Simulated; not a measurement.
# Magnetic order in a calculation of EuCo₂P₂

EuCo₂P₂, tetragonal, space group I4/mmm (No. 139). Collinear spins, PBEsol+U. Red arrows stand for moments up, blue ones for moments down; the arrows' direction in space is only a way to draw them. Other atoms are drawn small. Thin lines mark a cell that repeats in the calculation.

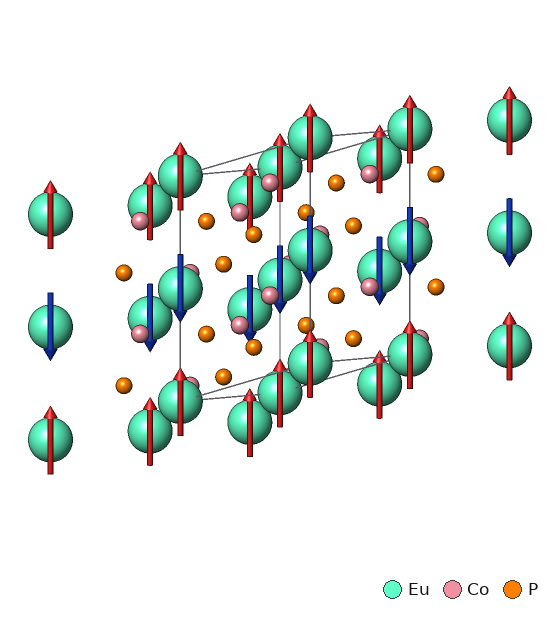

The Eu atoms carry 6.87 μB each, as the program attributes them to the atoms. Counted once each, as many moments point up as down, so the order is antiferromagnetic; the picture shows some atoms more than once. Seen from any one Eu atom, of the 4 Eu at 3.78 Å, 2 are parallel and 2 antiparallel; all four Eu at 5.35 Å are antiparallel; of the 8 Eu at 6.06 Å, 4 are parallel and 4 antiparallel. Whether this order is the lowest in energy takes runs of other orders to tell.

Cost of the run (SCF, PBEsol+U, spin-polarised, EuCo2P2, 10 atoms, k-mesh 14×7×14, cutoff 420 eV): 6 min of wall time on 4 threads of Arm Neoverse V1, shared host.
